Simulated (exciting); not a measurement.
**A series of single points on CdPt**

System: CdPt (P4/mmm, 2 atoms in the cell).
Method: Kohn-Sham DFT of a periodic cell, PBEsol, all-electron LAPW+lo, shipped species files, no spin polarisation (exciting sodium).

The 7 runs differ only in the geometry, by an even scaling of the cell at fixed fractional positions. The structure derives from a Materials Project entry.

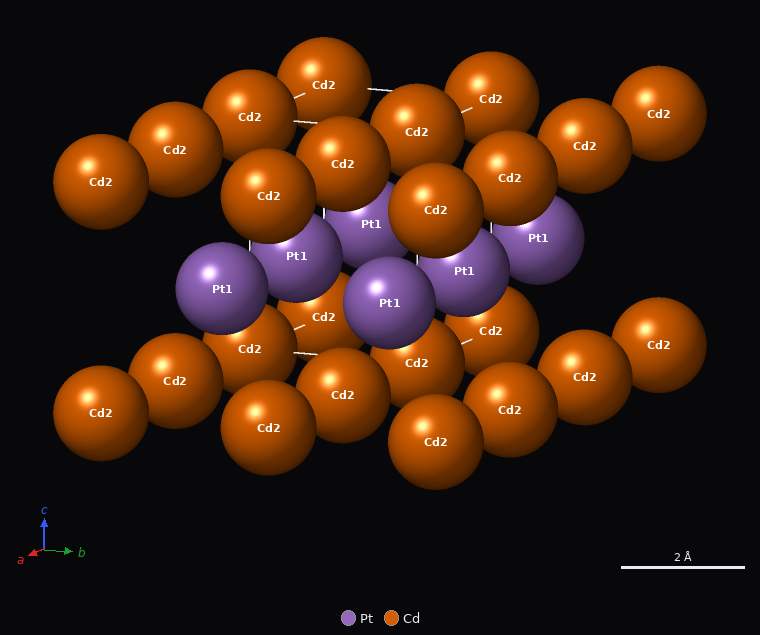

Figure 1. The structure of run 4 (spheres-only view of the cell of the calculation, repeated 3 × 2 × 1, seen slightly off an axis; atoms are numbered from 1 in the order of the input). An atom can appear more than once, as a periodic image.

### Input of run 4
```
<input>
  <title>CdPt</title>
  <structure speciespath="./" tshift="false">
    <crystal scale="1">
      <basevect>5.641693883048 0.000000000000 0.000000000000</basevect>
      <basevect>0.000000000000 5.641693883048 0.000000000000</basevect>
      <basevect>0.000000000000 0.000000000000 7.267986396158</basevect>
    </crystal>
    <species speciesfile="Pt.xml" rmt="2.3">
      <atom coord="0.500000000000 0.500000000000 0.500000000000"/>
    </species>
    <species speciesfile="Cd.xml" rmt="2.3">
      <atom coord="0.000000000000 0.000000000000 0.000000000000"/>
    </species>
  </structure>
  <groundstate do="fromscratch" ngridk="9 9 7" rgkmax="9" gmaxvr="14" lmaxapw="10" lmaxmat="10" lmaxvr="8" xctype="GGA_PBE_SOL" stype="Fermi Dirac" swidth="0.00183747" nempty="14" ValenceRelativity="iora*" epsengy="1e-05" epspot="1e-05" maxscl="60" tforce="true" outputlevel="normal"/>
</input>
```

Command:
```bash
OMP_NUM_THREADS=1 exciting_smp
```

Lattice vectors (Å) and fractional positions of run 4:
```
   2.985456    0.000000    0.000000
   0.000000    2.985456    0.000000
   0.000000    0.000000    3.846053
Pt  0.500000  0.500000  0.500000
Cd  0.000000  0.000000  0.000000
```

Run 6 has the same physical settings and fractional positions; its lattice vectors (Å) are:
```
   3.024743    0.000000    0.000000
   0.000000    3.024743    0.000000
   0.000000    0.000000    3.896665
```

### Results, with one run withheld

```tsv
run	volume per atom (Å³)	free energy per atom, from the lowest run given (meV)
1	16.111	10.88
2	16.454	0.00
3	16.797	0.43
4	17.140	7.74
5	17.483	19.58
6	17.825	?
7	18.168	60.74
```

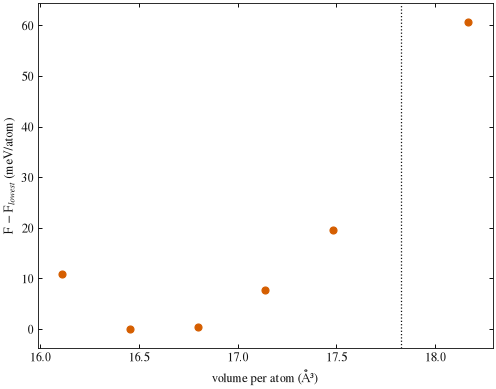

Figure 2. Free energy per atom of the runs given; the dotted line marks run 6.

Fit the runs given and predict run 6.

A cubic polynomial in V^(−2/3) (the Birch–Murnaghan form), fitted to the 6 runs given, misses them by at most 0.73 meV per atom. With x = V^(−2/3) − 0.15123 Å⁻², it reads F = 3.4627 − 3800.8 x + 8.4586e+05 x² + 1.3459e+07 x³ (meV per atom). At run 6 it gives 38.42 meV per atom, and the run itself gives 37.54. The fit has its minimum at 16.649 Å³ per atom, where V d²F/dV² gives 188 GPa. Cell shape and fractional positions are held, so this is the stiffness under even scaling; the relaxed bulk modulus wasn't computed. The fit misses that run by 0.88 meV per atom.

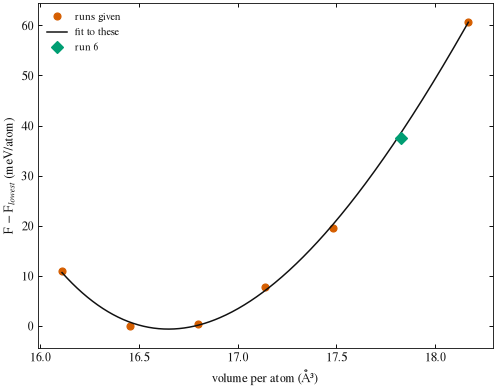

Figure 3. The fit and the withheld run.

### Some lines of the output (run 6)
```
[...]
 DOS at Fermi energy (states/Ha/cell)       :        23.70467504
 Absolute change in total energy   (target) :  0.213440E-03  ( 0.100000E-04)
 Total energy                               :    -24035.02992626
 Fermi energy                               :         0.33787901
 DOS at Fermi energy (states/Ha/cell)       :        23.70465865
 Absolute change in total energy   (target) :  0.524393E-04  ( 0.100000E-04)
 Total energy                               :    -24035.02991999
 DOS at Fermi energy (states/Ha/cell)       :        23.70465872
 Absolute change in total energy   (target) :  0.626611E-05  ( 0.100000E-04)
 Total energy                               :    -24035.02992167
 DOS at Fermi energy (states/Ha/cell)       :        23.70466073
 Absolute change in total energy   (target) :  0.167552E-05  ( 0.100000E-04)
 Total energy                               :    -24035.02992144
 DOS at Fermi energy (states/Ha/cell)       :        23.70465974
```

Notes: Spin–orbit coupling is left out, which matters for Pt.

Wall-clock times with 2 atoms in the input: PBEsol single point, 2.5 min; PBEsol equation of state (6 runs), 2.1 to 3.1 min each. They ran on one thread of Arm Neoverse V1. The times give a sense of scale, and aren't a controlled comparison. The hosts were shared, so the times are rough.
